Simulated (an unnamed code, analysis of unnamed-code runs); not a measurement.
# Cu_La in LaNbO4 (C2/c), charge −2, part 2 of 2

Wanted: the geometry of Cu_La at charge −2 in LaNbO4 (C2/c), and the states that it brings. We take a cell of 144 host atoms with 1 La taken out and 1 Cu put in.

unnamed code; plane-wave PAW DFT, LDA+U (3 eV); relaxation and single points of a defect supercell at fixed charge in a uniform background.

So far: The starting structure; Relaxation, LDA+U (3 eV).

## Step 2: Relaxation, LDA+U (3 eV) (continued)

Level of this step: plane-wave PAW DFT, LDA+U; relaxation of all atoms of a defect supercell at fixed charge in a uniform background (unnamed code).

Relaxation path:

| step | energy less that of the first step (eV) | largest force component (eV/Å) |
| --- | --- | --- |
| 1 | 0.0000 | 3.9257 |
| 2 | -2.8329 | 1.5113 |
| 3 | -3.6824 | 0.5098 |
| 4 | -3.8641 | 0.4603 |
| 5 | -4.0043 | 0.3798 |
| 6 | -4.1057 | 0.3628 |
| 7 | -4.1922 | 0.1936 |
| 8 | -4.2468 | 0.1559 |
| 9 | -4.2533 | 0.1245 |
| 10 | -4.2605 | 0.0153 |
| 11 | -4.2605 | 0.0152 |
| 12 | -4.2606 | 0.0208 |
| 13 | -4.2608 | 0.0046 |
| 14 | -4.2608 | 0.0046 |

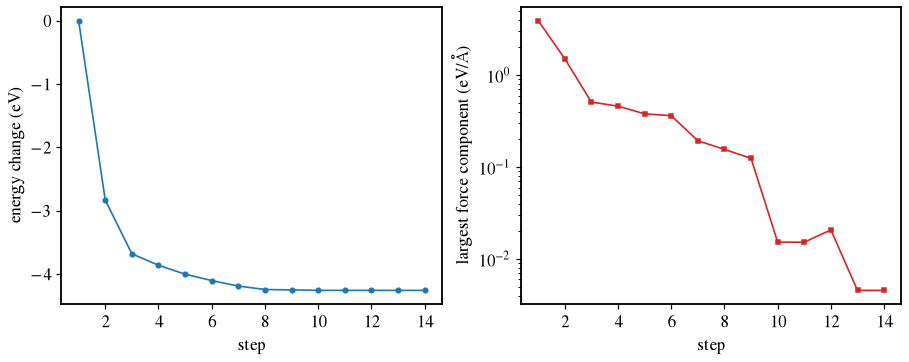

Energy and largest force along the relaxation.

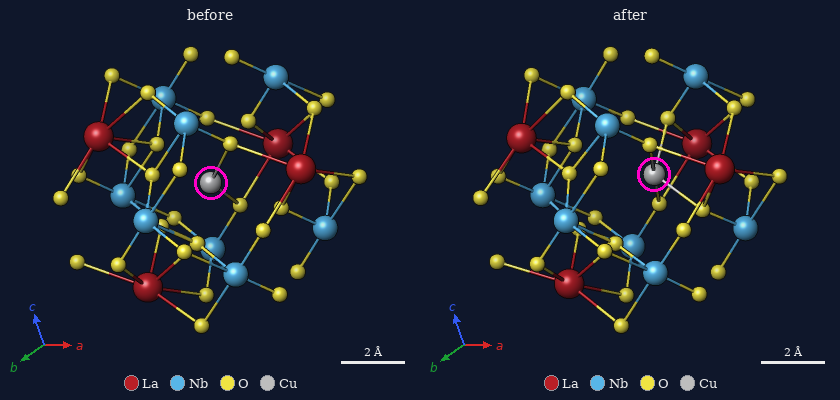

Before and after: the atoms that start within 5 Å of the centre. Cu121, which moves most, is ringed if it is among them.

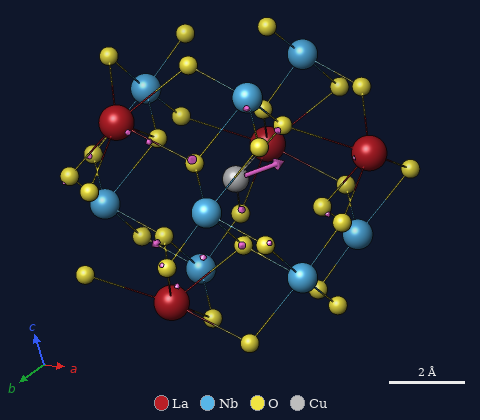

Displacements in the relaxation from the typed sites near the centre, exaggerated; the longest in the cell stands for 0.80 Å.

The atoms that moved most (Å, from the sites as typed, ahead of the random displacement):

| atom | dx | dy | dz | length |
| --- | --- | --- | --- | --- |
| Cu121 | 0.000 | -0.799 | 0.000 | 0.799 |
| O127 | -0.158 | 0.094 | -0.031 | 0.186 |
| O128 | 0.158 | 0.094 | 0.031 | 0.186 |
| O126 | -0.090 | 0.072 | -0.053 | 0.127 |
| O137 | 0.090 | 0.072 | 0.053 | 0.127 |
| O94 | 0.111 | 0.026 | 0.031 | 0.118 |
| O57 | -0.111 | 0.026 | -0.030 | 0.118 |
| Nb87 | 0.111 | -0.007 | -0.016 | 0.112 |

The largest force component ends at 0.0046 eV/Å, within the tolerance of 0.01 eV/Å. The energy fell by 4.26 eV, counted from the randomly displaced start.

Neighbours of Cu121 at the end:

| atom | distance (Å) |
| --- | --- |
| O132 | 2.022 |
| O143 | 2.022 |
| O94 | 2.135 |
| O57 | 2.135 |
| O137 | 2.999 |
| O126 | 2.999 |
| La62 | 3.291 |
| La86 | 3.291 |
| O128 | 3.328 |
| O127 | 3.328 |

## Step 3: Single point on the relaxed structure

This run also reports how far each state near the gap is spread.

qm2.point/input.yaml reads:

```yaml
crystal:
  checkpoint: "../qm2.relax_smeared.run"
  host: checkpoint
total_charge: -2
basis:
  ecutwfc: 420
  xc_grid: 2
hamiltonian:
  xc: lda
  hubbard: { sites: [{ species: Cu, l: d, u_eff: 3.0 }] }
kpoints:
  mp_grid: { grid: [1, 1, 1] }
scf:
  occupations: { method: fermi_dirac, width: 0.01 }
  max_iter: 60
output:
  forces: true
  eigenvalues: true
  charged_corrections:
    epsilon: [[5.2, 0.0, -0.27], [0.0, 4.83, 0.0], [-0.27, 0.0, 5.0]]
    static_epsilon: [[26.35, 0.0, -8.57], [0.0, 15.08, 0.0], [-8.57, 0.0, 22.95]]
    defect_position: [0.815726, 0.684274, 0.583333]
  eigenstates: { localisation: true }
  populations: true
  band_densities: [{ bands: [v1, v1] }, { bands: [c1, c1] }]
  write_density: true
  write_potential: true
  volumetric_format: npy
checkpoint:
  write: "../qm2.point.run"
  compress: false
  write_wavefunctions: false
  write_every: 100000
```

Command:

```sh
$ dft run input.yaml --threads 4 --pin off --max-ram 15073MiB --backend cpu --events-out ev --progress --plain --runs-dir out
```

Numbers of over 12 decimals in the logs are rounded to 6 here.

What it wrote:

```text
[...]
crystal.checkpoint: the structure is that of <dir>, a `relax` run, at its step 14: its result, under lda at a charge of -2 e; 144 atoms read, 0 with a starting moment; no density is read with it (checkpoint.read); crystal.structure_sha256 for this input is
[...]
Crystal: 144 atoms, lattice volume = 1897.733 Å³
Basis set: ecut = 420 eV, 37073 PW (Γ), exchange–correlation on 180×180×216 points (8 copies of the dense FFT grid, shifted against one another)
Bands: 725, of which v1, the nominal top of the filled ones, is band 581 counted from 1 (580 counted from 0)
Symmetry: 1 space group operations
[...]
k-points: 1
[...]
SCF iter   1: F=—  HF=-306481.442929 eV  |F-HF|=—  |Δ(HF+E_count)|=         —  Δρ=7.43e-2  dr2=2.35e2  ethr=3.10e-3  ⟨swp⟩=5.0  Hψ=2410  notcnv=0
[...]
SCF iter  16: F=-306423.578352 eV  HF=-306423.578352 eV  |F-HF|=1.59e-8  |Δ(HF+E_count)|=   2.33e-8  Δρ=1.03e-6  dr2=2.94e-8  ethr=8.61e-12  ⟨swp⟩=25.0  Hψ=7802  notcnv=0
SCF 1 converged in 16 iterations: F = -306423.578352 eV  dr2 = 2.94e-8
[...]
SCF converged after 16 iterations
Free energy (F): -306423.578352 eV
[...]
Internal energy: -306423.578352 eV  (E = F + TS)
E sigma→0 (E₀):  -306423.578352 eV
Fermi energy:    11.881419 eV
[...]
--- Forces (eV/Å), atoms counted from 1 ---
  atom   1  La     0.00008823     0.00134947    -0.00140890
  atom   2  La    -0.00177746     0.00098558    -0.00105802
  [... 54 atoms left out ...]
  atom  57  O     -0.00077268    -0.00077794    -0.00007246
  [... 29 atoms left out ...]
  atom  87  Nb     0.00002953     0.00043484     0.00253039
  [... 6 atoms left out ...]
  atom  94  O     -0.00068717     0.00009151    -0.00084954
  [... 26 atoms left out ...]
  atom 121  Cu    -0.00004785     0.00122177     0.00021827
  [... 4 atoms left out ...]
  atom 126  O      0.00100475     0.00013069    -0.00043862
  atom 127  O     -0.00012289    -0.00076006    -0.00025602
  atom 128  O      0.00106079    -0.00128769    -0.00239611
  [... 3 atoms left out ...]
  atom 132  O      0.00043371    -0.00115715    -0.00130841
  [... 4 atoms left out ...]
  atom 137  O      0.00031442     0.00057008     0.00069769
  [... 5 atoms left out ...]
  atom 143  O      0.00004705    -0.00040254     0.00115461
  [... 1 atom left out ...]
  max |Σ_I F_I| component: 5.85e-5 eV/Å
[...]
F Makov-Payne    = n/a  (the rows are of the electrons' constant alone; dft place-levels tells what screens the charge)
[...]
--- Band table (eV) ---
[...]
Occupation matrices written to <dir>
--- Löwdin populations: 144 sites ---
  site symbol       q [e]
     0     La     10.1575
     1     La     10.1614
  [... 54 atoms left out ...]
    56      O      6.5549
  [... 29 atoms left out ...]
    86     Nb     11.5539
  [... 6 atoms left out ...]
    93      O      6.5549
  [... 26 atoms left out ...]
   120     Cu     18.2221
  [... 4 atoms left out ...]
   125      O      6.5809
   126      O      6.5631
   127      O      6.5632
  [... 3 atoms left out ...]
   131      O      6.5473
  [... 4 atoms left out ...]
   136      O      6.5810
  [... 5 atoms left out ...]
   142      O      6.5473
  [... 1 atom left out ...]
  spilling = 0.003897 (of n_electrons = 1162.000000)
--- Band densities, each state counted as filled ---
  window                                       electrons  max residual (eV)  cut levels
  bands: [v1, v1]                               2.000000             3.2e-9           0
  bands: [c1, c1]                               2.000000             2.5e-4           0
```

The job ended after 2.2 min (4 threads of Arm Neoverse V1, shared host; peak memory 3.8 GiB; 8.5 min of CPU time).

Reading the cycles: dr2 is the Hartree energy of the density residual (eV), the measure of convergence; HF is the Harris–Foulkes estimate of the energy, which meets the free energy F at convergence.

From eigenstates.tsv, first k-point; energies on the run's zero. The participation number counts the atoms that a state is spread over, of 144; bands count from 0.

| spin | band | energy (eV) | occupation | participation | largest share on | share |
| --- | --- | --- | --- | --- | --- | --- |
| both | 575 | 9.213 | 2.00 | 72.1 | O60 | 0.04 |
| both | 576 | 9.839 | 2.00 | 1.5 | Cu121 | 0.81 |
| both | 577 | 9.919 | 2.00 | 1.5 | Cu121 | 0.81 |
| both | 578 | 10.021 | 2.00 | 1.7 | Cu121 | 0.77 |
| both | 579 | 10.417 | 2.00 | 1.8 | Cu121 | 0.75 |
| both | 580 | 10.967 | 2.00 | 2.0 | Cu121 | 0.69 |
| both | 581 | 12.796 | 0.00 | 62.3 | Nb16 | 0.03 |
| both | 582 | 12.869 | 0.00 | 44.9 | Nb28 | 0.05 |
| both | 583 | 12.873 | 0.00 | 38.7 | Nb40 | 0.06 |
| both | 584 | 13.072 | 0.00 | 35.8 | Nb123 | 0.11 |
| both | 585 | 13.130 | 0.00 | 40.2 | Nb16 | 0.07 |

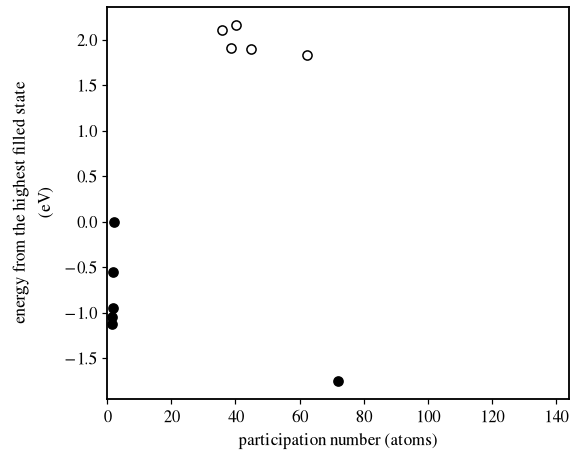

States next to the filling edge at the first k-point: energy against spread. Filled marks are occupied, open marks empty.

Under LDA+U (3 eV) at the zone centre alone, the highest filled state is spread over 2 of 144 atoms, and the lowest empty one, 1.83 eV above it, is spread over 62 of 144 atoms.

Valence electrons by atom (Löwdin), nearest atoms first, with the excess over far atoms of the same element, which can also hold differences between inequivalent host sites (the log counts sites from 0):

| atom | distance from the centre (Å) | electrons | excess |
| --- | --- | --- | --- |
| Cu121 | 0.80 | 18.222 | - |
| O94 | 2.28 | 6.555 | 0.015 |
| O57 | 2.28 | 6.555 | 0.015 |
| O132 | 2.53 | 6.547 | 0.007 |
| O143 | 2.53 | 6.547 | 0.007 |
| O126 | 2.53 | 6.581 | 0.041 |
| O137 | 2.54 | 6.581 | 0.041 |
| O127 | 2.71 | 6.563 | 0.023 |

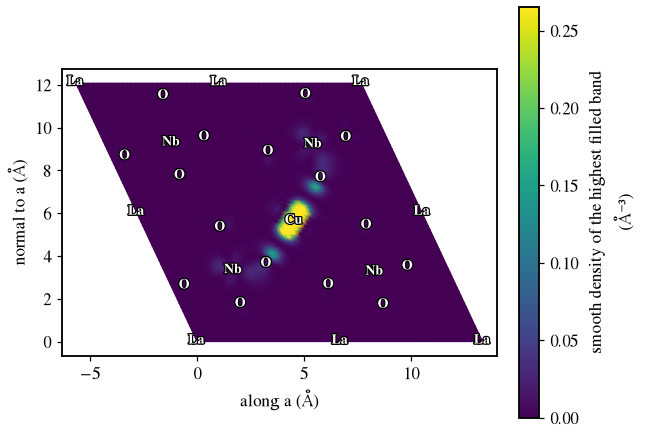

Smooth density of the highest filled band in the ab plane at fractional z = 0.583, through the centre, with atoms of La and Nb and O and Cu within 0.45 Å of it.

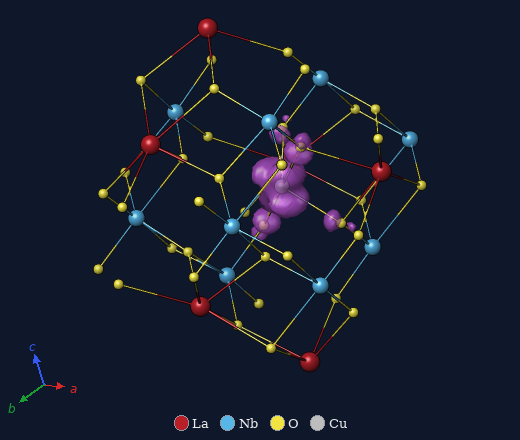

Surface of smooth density of the highest filled band = 0.075 Å⁻³, which holds about 70 % of the integral of its size. Atoms within 5.5 Å of the centre are drawn.

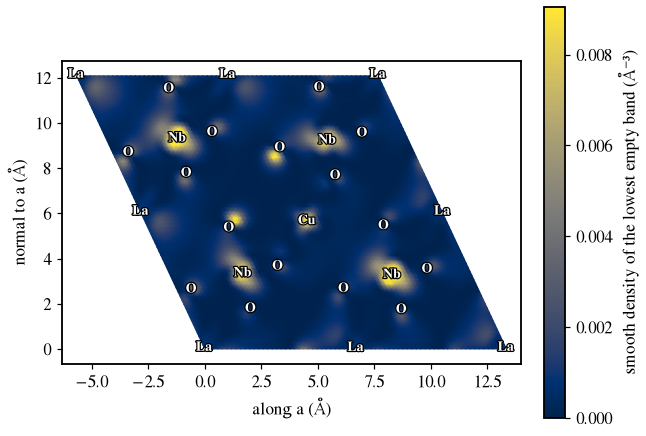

Smooth density of the lowest empty band in the ab plane at fractional z = 0.583, through the centre, with atoms of La and Nb and O and Cu within 0.45 Å of it.

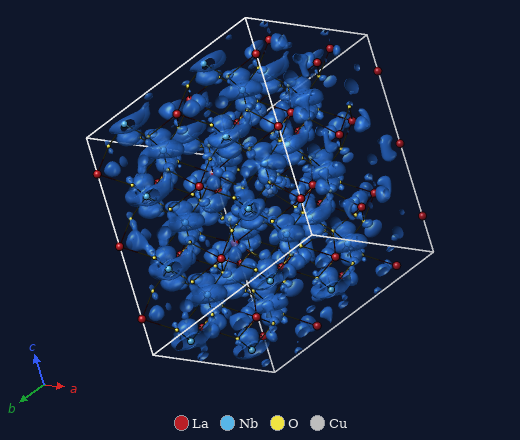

Surface of smooth density of the lowest empty band = 0.0015 Å⁻³, which holds about 70 % of the integral of its size. Bonds to atoms that aren't drawn are left out.

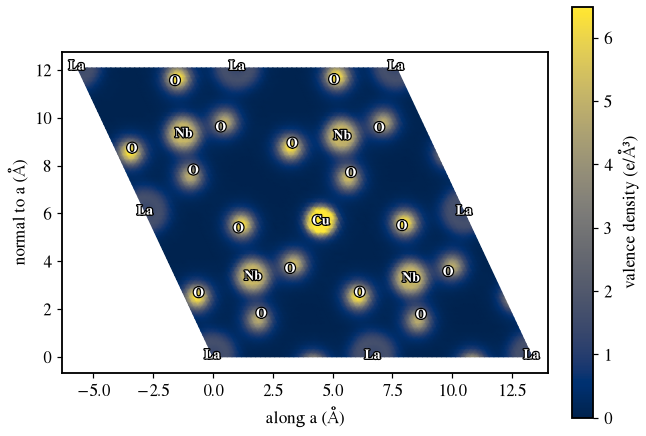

Valence density in the ab plane at fractional z = 0.583, through the centre, with atoms of La and Nb and O and Cu within 0.45 Å of it. It is the smooth field of the valence electrons, not physical close to the nuclei.

From the caveats of place-levels on the LDA+U (3 eV) run of this state at the zone centre alone, each cut to its opening words:

- charge −2: it parts from the run at its places by a charge that spreads by about 2.4 Å along one vector (1.7 Å or more is wide), by its potential at epsilon [[5.2, 0, [...]
- charge −2: its only k-point is the zone centre, where a defect's energies can be off by tenths of an eV or more
- charge −2: its displacements don't fall off away from the defect: farther atoms stand 0.014 Å off the host's places

## Step 4: Results

| Property | Result |
| --- | --- |
| charge | −2 |
| total moment | none, the run has no spin polarisation |
| energy gained in the first finished relaxation of this state as set up | 4.26 eV, from the randomly displaced start |
| largest displacement from the ideal sites | 0.80 Å |
| neighbours of Cu121 | O 2.02, O 2.02, O 2.14, O 2.14, O 3.00, O 3.00 Å |
| move of Cu121 off its site | 0.80 Å |
| highest filled state at the first k-point | spread over 2 of 144 atoms |
| lowest empty state at the first k-point | 1.83 eV above it, spread over 62 of 144 atoms |

At charge −2 the cell relaxes by 4.26 eV from its start (a figure that depends in part on that start) in its first finished relaxation; after the last one (LDA+U (3 eV)) atoms stand up to 0.80 Å from the ideal sites; at the first k-point the highest filled state is spread over 2 of 144 atoms and the lowest empty one lies 1.83 eV above it. place-levels (LDA+U) holds charge −2 at 0 μB. The energy fell by 4.261 eV from the randomly displaced start; against the sites as typed, Cu121 ends farthest off, by 0.80 Å. Cu121 ends 0.80 Å from where it was put, so the defect's name tells the start alone. Against a neutral run at the same places, place-levels reads the difference in charge as wide (2.44 Å where it is widest against the cell, wide from 1.71 Å); the carrier so read can be that of either run. Limits: sampling at the zone centre alone can move energies of charged and open-shell states by tenths of an eV or more in cells of this size; the impurity's levels and spin depend on the U chosen (Cu d 3.0 eV); spin–orbit coupling, which can matter with heavy atoms, is left out.

[Logs are printed without paths, hosts, clocks, repeated set-up lines and the standing remarks that a program may print on its own settings, such as how far it seeks lower states.]

[Hosts, paths, dates, database ids (printed as entryN), source tags and the programs' standing remarks are cut or masked in the printed files.]

[A defect's name tells the site on which it was built; relaxed atoms can leave that site.]

[For some hosts the program warned that the k-mesh of the response run may be too coarse for force constants and the static dielectric constant; such warnings are not shown here.]
